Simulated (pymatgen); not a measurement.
# X-ray and neutron powder patterns of MnGa₂S₄

MnGa₂S₄ in the trigonal space group R3m, with a = 3.745 Å and c = 37.206 Å (computed by DFT). Both patterns were computed from this one structure by kinematic theory, for X-rays of 0.5 Å and neutrons of 1.494 Å (nuclear scattering alone). The axis Q = 4π sin θ/λ doesn’t depend on the wavelength, so lines of the same planes stand at the same place.

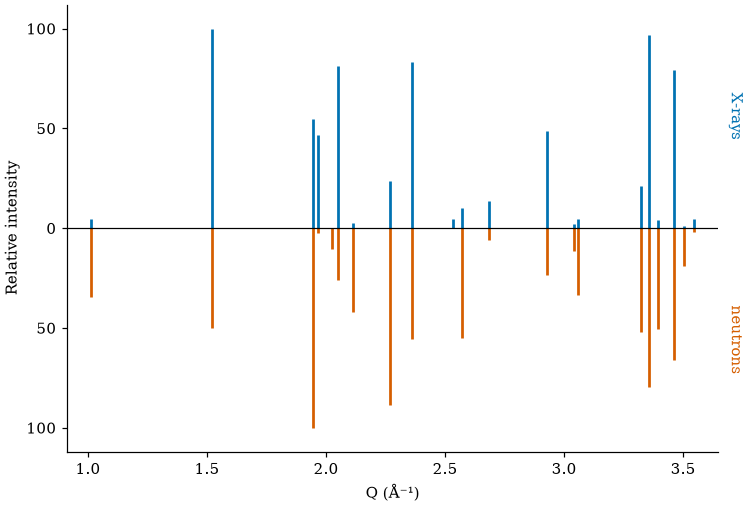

In the range that both cover, (009) (d = 4.134 Å) is the strongest line with X-rays and (101) (d = 3.231 Å) with neutrons. (107) goes from 24 % with X-rays to 89 % with neutrons. (104) goes from 81 % with X-rays to 26 % with neutrons. X-rays scatter from electrons, so Ga with 31 of them outweighs S with 16, and the atoms' scattering falls off towards high Q. Neutrons scatter from nuclei, without such a fall-off, and with scattering lengths that have nothing to do with the number of electrons: 7.3 fm for Ga, −3.7 fm for Mn and 2.8 fm for S. The negative sign of Mn means a phase opposite to that of the other nuclei. The X-ray pattern was computed with B factors of 0.5 to 0.8 Å², the neutron pattern with the atoms at rest. Both patterns are scaled to their strongest line in the range shown; lines under about 0.5 % are missing. The run says nothing on whether this crystal structure is the stable one.

Run times and hardware (pymatgen, MnGa2S4), all on 1 thread of Arm Neoverse V2, shared host:

| run | wall time |
| --- | --- |
| X-ray powder pattern | 1.3 s |
| neutron powder pattern | 1.3 s |
